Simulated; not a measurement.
# Real and imaginary parts of ε for CuGaSe₂

CuGaSe₂ in the tetragonal space group I4̄2d, with a = 5.619 Å and c = 11.026 Å. The program computed the response with r²SCAN, from independent transitions between the bands, on a mesh of 8 × 8 × 8 k-points with the bands interpolated in between, with Gaussian lines of 0.17 eV full width.

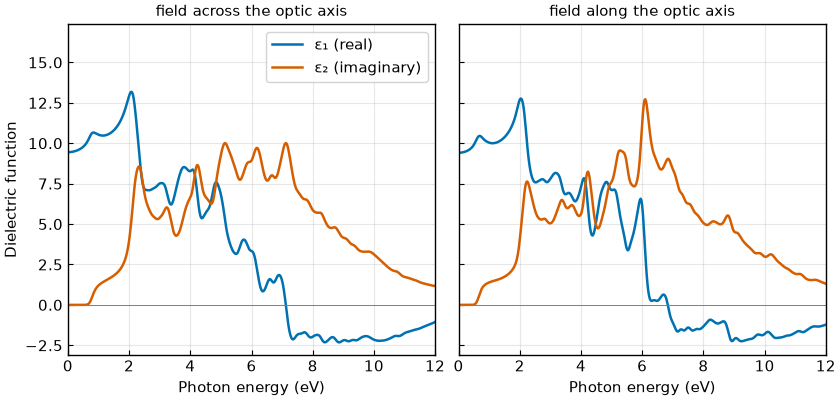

The curve of ε₁ starts from ε∞ = 9.45 with the field across the optic axis, which gives a refractive index of 3.07 for light well below the gap. ε₂ is largest at 7.1 eV (10.0) and almost as large at 5.1 eV, with further clear peaks at 4.2 and 6.2 eV. ε₁ turns negative at 7.1 eV. With the field along the optic axis, ε₁ starts from 9.41 (an index of 3.07). ε₂ is largest at 6.1 eV, where it reaches 12.7, with further clear peaks at 2.2, 4.2 and 5.3 eV. ε₁ turns negative at 6.8 eV. The smallest vertical gap is 0.63 eV; what little ε₂ shows below it comes from the line width.

The attraction between electron and hole is left out; it would move strength to lower energies. Local fields are left out too. r²SCAN as a rule gives too small a gap, so direct absorption probably starts at a higher energy in the real crystal.

The run (SCF, optical response and bands, r2SCAN, GaCuSe2, 8 atoms, k-mesh 6×6×6, cutoff 500 eV, dense mesh 8×8×8) took 4.4 min on 8 threads of Arm Neoverse V2, shared host.
